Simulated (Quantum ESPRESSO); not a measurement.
HfC

Input file:

```
&CONTROL
  calculation = 'scf'
  prefix = 'pwscf'
  outdir = './tmp'
  pseudo_dir = './pseudo'
  tprnfor = .true.
  tstress = .true.
  disk_io = 'low'
/
&SYSTEM
  space_group = 225
  A = 4.65
  nat = 2
  ntyp = 2
  ecutwfc = 70
  nbnd = 14
  input_dft = 'blyp'
  occupations = 'smearing'
  smearing = 'fd'
  degauss = 0.00367493
  vdw_corr = 'grimme-d3'
  dftd3_version = 4
/
&ELECTRONS
  conv_thr = 4d-10
  electron_maxstep = 120
  mixing_beta = 0.5
/
ATOMIC_SPECIES
Hf   178.4900 72_Hf_12_2.3_3.0_pbe_n_v1.0.upf
C     12.0110 06_C_4_1.2_1.2_pbe_n_v1.0.upf
ATOMIC_POSITIONS crystal_sg
Hf     0.5000000000    0.0000000000    0.0000000000
C      0.0000000000    0.0000000000    0.0000000000
K_POINTS automatic
10 10 10 0 0 0
```

Launched as:

```sh
OMP_NUM_THREADS=1 pw.x -in pw.in > pw.out
OMP_NUM_THREADS=1 pp.x -in pp_density.in > pp_density.out
OMP_NUM_THREADS=1 pp.x -in pp_potential.in > pp_potential.out
OMP_NUM_THREADS=1 pp.x -in pp_elf.in > pp_elf.out
OMP_NUM_THREADS=1 pw.x -in nscf.in > nscf.out
OMP_NUM_THREADS=1 projwfc.x -in projwfc.in > projwfc.out
```

Below, planes, directions and counts refer to the conventional cell (a = 4.65 Å, b = 4.65 Å, c = 4.65 Å, α = 90.00°, β = 90.00°, γ = 90.00°).

Space group Fm-3m; computed pressure about −3 GPa in this cell.

The calculation used Kohn-Sham DFT of a periodic cell, BLYP with D3(BJ), SPMS 1.0 PBE (Quantum ESPRESSO).

Predict the valence pseudo-density between the atoms.

Answer. Hf–C (2.33 Å): ρ at the midpoint is about 0.46 e/Å³.

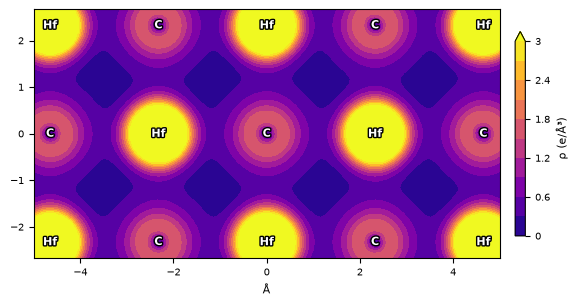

Computed valence pseudo-density on the (001) plane of the conventional cell. 

The density is the valence pseudo-density of a pseudopotential calculation; it isn't the true density close to the nuclei.

The Quantum ESPRESSO run behind this (2 atoms in its input) took 42 s of wall time on one thread of Intel Xeon at 2.8 GHz (Skylake/Cascade Lake). The host was shared with other jobs, which can slow a run. The version of Quantum ESPRESSO was 7.5.
